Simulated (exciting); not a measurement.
# The Mg K edge of MgSe from the Bethe–Salpeter equation

MgSe, cubic, space group F4̄3m (No. 216); a = 5.938 Å. The absorbing Mg atom has four Se at 2.57 Å as nearest neighbours. The all-electron program exciting solved the Bethe–Salpeter equation for the Mg K edge on LDA bands, with 20 empty bands on 5 × 5 × 5 k-points and a Lorentzian half width of 0.45 eV. The legend names which part of the interaction between the excited electron and the core hole is kept.

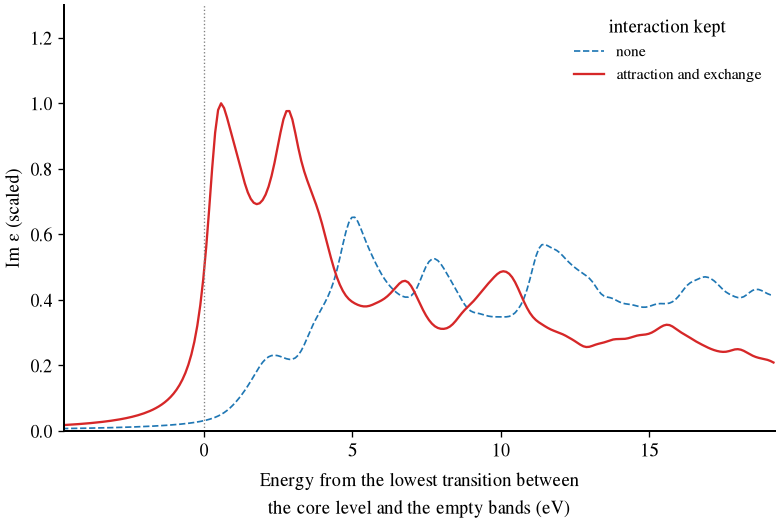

In the range drawn the curve without any interaction is highest at 5.0 eV, the one with the full interaction at 0.6 and 2.8 eV. Of the absorption drawn, the part below 3 eV rises from 6 to 32 %: the attraction between the electron and the hole moves weight down. The first bright line lies 0.4 eV above the plot's zero. On 125 k-points such energies aren't converged. Fine structure above the first lines is partly a ripple of the mesh. Absolute edge energies aren't given, since Kohn–Sham levels miss them by far. This is not the usual form of MgSe, which has the space group Fm3̄m.

Unless a measurement is named, the values are calculated.

Measured cost of this study's runs, whether or not they are used above (exciting, LDA, LAPW, MgSe, 2 atoms), on shared hosts:

| run | k-mesh | empty bands | hardware | runs | wall time |
| --- | --- | --- | --- | --- | --- |
| SCF | 4×4×4 | – | 4 MPI ranks of Arm Neoverse V2 | 2 | 10 to 12 s each |
| core-level BSE | 5×5×5 | 20 | 4 MPI ranks of Arm Neoverse V2 | 1 | 16 min |
| independent-particle core spectrum, from stored matrix elements | 5×5×5 | 20 | 4 threads of Arm Neoverse V2 | 1 | 1.5 s |

Each time is that of one step. Some steps read the files of earlier runs, which need not all be listed here.
